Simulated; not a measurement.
# Ionisation energy and size from S⁺ to Co⁺

How do ionisation energy and radius run along this set of elements? Each needs two runs, the species and its ion; the difference of their energies is the Δ-SCF value.

Program: a radial shooting solver on a logarithmic mesh, Libxc functionals. Level of theory: scalar-relativistic Kohn-Sham, BLYP, spin-polarised, spherical densities, finite nucleus; open shells are filled with parallel spins first. These are calculated values, not measurements, unless marked.

## (1) What is computed

```
species : S⁺, Cl⁺, Ar⁺, K⁺, Ca⁺, Sc⁺, Ti⁺, V⁺, Cr⁺, Mn⁺, Fe⁺, Co⁺
runs    : 24, each species and its next ion
```

## (2) S⁺, [Ne] 3s2 3p3

Input:

```text
Z 16
configuration [Ne] 3s2 3p3
relativity scalar-relativistic
functional b88,lyp
spin polarised
nucleus finite rms 3.2611 fm
c 137.035999084
```

## (3) S²⁺, [Ne] 3s2 3p2

Settings, as their differences from step 2:

```diff
@@ -1,3 +1,3 @@
 Z 16
-configuration [Ne] 3s2 3p3
+configuration [Ne] 3s2 3p2
 relativity scalar-relativistic
```

## (4) Cl⁺, [Ne] 3s2 3p4

Input:

```text
Z 17
configuration [Ne] 3s2 3p4
relativity scalar-relativistic
functional b88,lyp
spin polarised
nucleus finite rms 3.3654 fm
c 137.035999084
```

## (5) Cl²⁺, [Ne] 3s2 3p3

Settings, as their differences from step 4:

```diff
@@ -1,3 +1,3 @@
 Z 17
-configuration [Ne] 3s2 3p4
+configuration [Ne] 3s2 3p3
 relativity scalar-relativistic
```

## (6) Ar⁺, [Ne] 3s2 3p5

Input:

```text
Z 18
configuration [Ne] 3s2 3p5
relativity scalar-relativistic
functional b88,lyp
spin polarised
nucleus finite rms 3.4274 fm
c 137.035999084
```

## (7) Ar²⁺, [Ne] 3s2 3p4

Settings, as their differences from step 6:

```diff
@@ -1,3 +1,3 @@
 Z 18
-configuration [Ne] 3s2 3p5
+configuration [Ne] 3s2 3p4
 relativity scalar-relativistic
```

## (8) K⁺, [Ar]

Input:

```text
Z 19
configuration [Ar]
relativity scalar-relativistic
functional b88,lyp
spin polarised
nucleus finite rms 3.4349 fm
c 137.035999084
```

## (9) K²⁺, [Ne] 3s2 3p5

Settings, as their differences from step 8:

```diff
@@ -1,3 +1,3 @@
 Z 19
-configuration [Ar]
+configuration [Ne] 3s2 3p5
 relativity scalar-relativistic
```

## (10) Ca⁺, [Ar] 4s1

Input:

```text
Z 20
configuration [Ar] 4s1
relativity scalar-relativistic
functional b88,lyp
spin polarised
nucleus finite rms 3.4776 fm
c 137.035999084
```

## (11) Ca²⁺, [Ar]

Settings, as their differences from step 10:

```diff
@@ -1,3 +1,3 @@
 Z 20
-configuration [Ar] 4s1
+configuration [Ar]
 relativity scalar-relativistic
```

## (12) Sc⁺, [Ar] 3d1 4s1

Input:

```text
Z 21
configuration [Ar] 3d1 4s1
relativity scalar-relativistic
functional b88,lyp
spin polarised
nucleus finite rms 3.5459 fm
c 137.035999084
```

## (13) Sc²⁺, [Ar] 3d1

Settings, as their differences from step 12:

```diff
@@ -1,3 +1,3 @@
 Z 21
-configuration [Ar] 3d1 4s1
+configuration [Ar] 3d1
 relativity scalar-relativistic
```

## (14) Ti⁺, [Ar] 3d2 4s1

Input:

```text
Z 22
configuration [Ar] 3d2 4s1
relativity scalar-relativistic
functional b88,lyp
spin polarised
nucleus finite rms 3.5921 fm
c 137.035999084
```

## (15) Ti²⁺, [Ar] 3d2

Settings, as their differences from step 14:

```diff
@@ -1,3 +1,3 @@
 Z 22
-configuration [Ar] 3d2 4s1
+configuration [Ar] 3d2
 relativity scalar-relativistic
```

## (16) V⁺, [Ar] 3d4

Input:

```text
Z 23
configuration [Ar] 3d4
relativity scalar-relativistic
functional b88,lyp
spin polarised
nucleus finite rms 3.6002 fm
c 137.035999084
```

## (17) V²⁺, [Ar] 3d3

Settings, as their differences from step 16:

```diff
@@ -1,3 +1,3 @@
 Z 23
-configuration [Ar] 3d4
+configuration [Ar] 3d3
 relativity scalar-relativistic
```

## (18) Cr⁺, [Ar] 3d5

Input:

```text
Z 24
configuration [Ar] 3d5
relativity scalar-relativistic
functional b88,lyp
spin polarised
nucleus finite rms 3.6452 fm
c 137.035999084
```

## (19) Cr²⁺, [Ar] 3d4

Settings, as their differences from step 18:

```diff
@@ -1,3 +1,3 @@
 Z 24
-configuration [Ar] 3d5
+configuration [Ar] 3d4
 relativity scalar-relativistic
```

## (20) Mn⁺, [Ar] 3d5 4s1

Input:

```text
Z 25
configuration [Ar] 3d5 4s1
relativity scalar-relativistic
functional b88,lyp
spin polarised
nucleus finite rms 3.7057 fm
c 137.035999084
```

## (21) Mn²⁺, [Ar] 3d5

Settings, as their differences from step 20:

```diff
@@ -1,3 +1,3 @@
 Z 25
-configuration [Ar] 3d5 4s1
+configuration [Ar] 3d5
 relativity scalar-relativistic
```

## (22) Fe⁺, [Ar] 3d6 4s1

Input:

```text
Z 26
configuration [Ar] 3d6 4s1
relativity scalar-relativistic
functional b88,lyp
spin polarised
nucleus finite rms 3.7377 fm
c 137.035999084
```

## (23) Fe²⁺, [Ar] 3d6

Settings, as their differences from step 22:

```diff
@@ -1,3 +1,3 @@
 Z 26
-configuration [Ar] 3d6 4s1
+configuration [Ar] 3d6
 relativity scalar-relativistic
```

## (24) Co⁺, [Ar] 3d8

Input:

```text
Z 27
configuration [Ar] 3d8
relativity scalar-relativistic
functional b88,lyp
spin polarised
nucleus finite rms 3.7875 fm
c 137.035999084
```

## (25) Co²⁺, [Ar] 3d7

Settings, as their differences from step 24:

```diff
@@ -1,3 +1,3 @@
 Z 27
-configuration [Ar] 3d8
+configuration [Ar] 3d7
 relativity scalar-relativistic
```

Before running it: what results should come out? Wanted: for each run, species; configuration; Δ-SCF; NIST; −ε(HOMO); its level; widest level; its <r>.

As calculated:

```csv
species,configuration,Δ-SCF (eV),NIST (eV),−ε(HOMO) (eV),its level,widest level,its <r> (bohr)
S⁺,[Ne] 3s2 3p3,23.066,23.338 (exp.),17.575,3p,3p,1.87
Cl⁺,[Ne] 3s2 3p4,23.676,23.814 (exp.),18.121,3p,3p,1.73
Ar⁺,[Ne] 3s2 3p5,27.574,27.630 (exp.),21.419,3p,3p,1.56
K⁺,[Ar],31.482,31.625 (exp.),24.741,3p,3p,1.43
Ca⁺,[Ar] 4s1,12.111,11.872 (exp.),9.273,4s,4s,3.55
Sc⁺,[Ar] 3d1 4s1,13.174,12.800 (exp.),10.135,4s,4s,3.30
Ti⁺,[Ar] 3d2 4s1,14.051,13.576 (exp.),10.819,4s,4s,3.12
V⁺,[Ar] 3d4,15.667,14.63 (exp.),9.701,3d,3d,1.52
Cr⁺,[Ar] 3d5,17.075,16.486 (exp.),10.733,3d,3d,1.38
Mn⁺,[Ar] 3d5 4s1,16.196,15.640 (exp.),12.461,4s,4s,2.74
Fe⁺,[Ar] 3d6 4s1,16.827,16.199 (exp.),12.938,4s,4s,2.65
Co⁺,[Ar] 3d8,18.047,17.084 (exp.),11.325,3d,3d,1.17
```

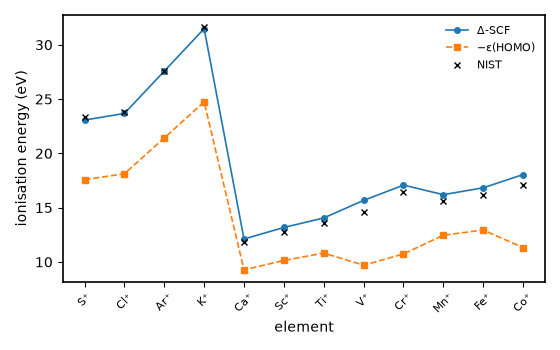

Computed and tabulated ionisation energies along the set.

What this shows: Reference values: NIST Atomic Spectra Database (exp. measured, semi-emp. semi-empirical, theory a theoretical value adopted there). By these runs, which need not match the measured order, K⁺ holds its electron most tightly (31.482 eV) and Ca⁺ least (12.111 eV); the widest outer orbital is the 4s of Ca⁺. The Δ-SCF values miss the measured or semi-empirical entries by +2.5 % in the signed mean; the largest miss is +7.1 % (V⁺). Open shells are spherical and high-spin; term and fine-structure splittings are not resolved.

**Sources of the measured values.**

From NIST Atomic Spectra Database: ionisation energy of S⁺ 23.3379 eV; ionisation energy of Cl⁺ 23.8136 eV; ionisation energy of Ar⁺ 27.6297 eV; ionisation energy of K⁺ 31.625 eV; ionisation energy of Ca⁺ 11.8717 eV; ionisation energy of Sc⁺ 12.7998 eV; ionisation energy of Ti⁺ 13.5755 ± 0.0025 eV; ionisation energy of V⁺ 14.634 ± 0.007 eV.

Run times: 24 timed runs behind this took 0.18 to 0.25 s of wall time each (median 0.21 s), on one thread (processor not recorded).
